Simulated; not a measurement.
Run report: C$_{3}$H$_{4}$NO (charge −1), single-point calculation

C$_{3}$H$_{4}$NO, charge −1, computed with RKS r2SCAN-D4/def2-TZVPPD.

The geometry: rigid move from PBE0-D4/def2-TZVPD.

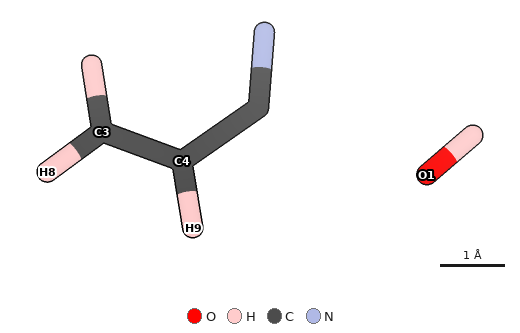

**Figure 1.** The structure (stick view, seen at a tilt; atoms are numbered from 1 in the order of the input). Bond lengths as drawn: C–C 1.33 to 1.49 Å, C–H 1.09 Å, C–N 1.22 Å and H–O 0.97 Å.

Input file:
```yaml
crystal:
  periodic: [false, false, false]
  atoms:
    - {symbol: O, position_ang: [-1.352144, -0.015609, -1.547201]}
    - {symbol: H, position_ang: [-1.763186, -0.821531, -1.883090]}
    - {symbol: C, position_ang: [2.043171, 0.692449, 2.225293]}
    - {symbol: C, position_ang: [1.181849, 0.814463, 1.218233]}
    - {symbol: C, position_ang: [0.474328, -0.343650, 0.601704]}
    - {symbol: N, position_ang: [0.524810, -1.538869, 0.860324]}
    - {symbol: H, position_ang: [2.248718, -0.296858, 2.625902]}
    - {symbol: H, position_ang: [2.545478, 1.553268, 2.656716]}
    - {symbol: H, position_ang: [0.971144, 1.803538, 0.811273]}
basis:
  gaussian: {orbitals: "def2-TZVPPD.json"}
total_charge: -1
hamiltonian: {xc: r2scan, dispersion: d4}
```

Hardware: 4 threads of Arm Neoverse V1, 23 GiB of memory available, shared host.

Launched with:
```bash
dft run in.yaml --threads 4 --pin off --events-out ev --progress --plain --max-ram 9574MiB
```

Log:
```
Functional definition: r2SCAN
  name "r2SCAN"
  cite "Furness, Kaplan, Ning, Perdew & Sun, J. Phys. Chem. Lett. 11, 8208 (2020) doi:10.1021/acs.jpclett.0c02405"
  cite "Furness, Kaplan, Ning, Perdew & Sun, J. Phys. Chem. Lett. 11, 9248 (2020) doi:10.1021/acs.jpclett.0c03077"
  parent r2scan
  parameter k0 = 0.174
  parameter k1 = 0.065
  parameter a1 = 4.9479
  exchange = r2scan_x(k0 = k0, k1 = k1, a1 = a1)
  correlation = r2scan_c
1121 factors; their error is unknown
mean field evaluation 1: about -6701.4118 eV, gradient 6.1e1 eV
mean field evaluation 2: about -6481.8763 eV, gradient 1.9e2 eV
mean field evaluation 4: about -6704.9944 eV, gradient 4.6e1 eV
mean field evaluation 8: about -6708.7744 eV, gradient 1.4e1 eV
mean field evaluation 16: about -6709.3445 eV, gradient 7.5e-3 eV
mean field evaluation 32: about -6657.7577 eV, gradient 1.1e2 eV
mean field -6709.34451984 eV, -246.5638633472 hartree, gradient 5.4e-6 eV, S^2 0.000000; 1 other end points of the search recorded, 0 dependent functions left out
reference -6709.34453589 eV, -246.5638639368 hartree; 19, 19 occupied and 237, 237 virtual orbitals, 1121 factors
Total energy: -6709.38555292 eV, -246.5653712850 hartree
```

Summary:

```tsv
quantity	value
outcome	converged
total energy	−6709.3856 eV
mean-field energy	−6709.3445 eV
dispersion energy	−0.0410 eV
SCF solution under orbital rotations	stable
wall time	6 s (CPU time 22 s)
peak memory	0.53 GiB
```
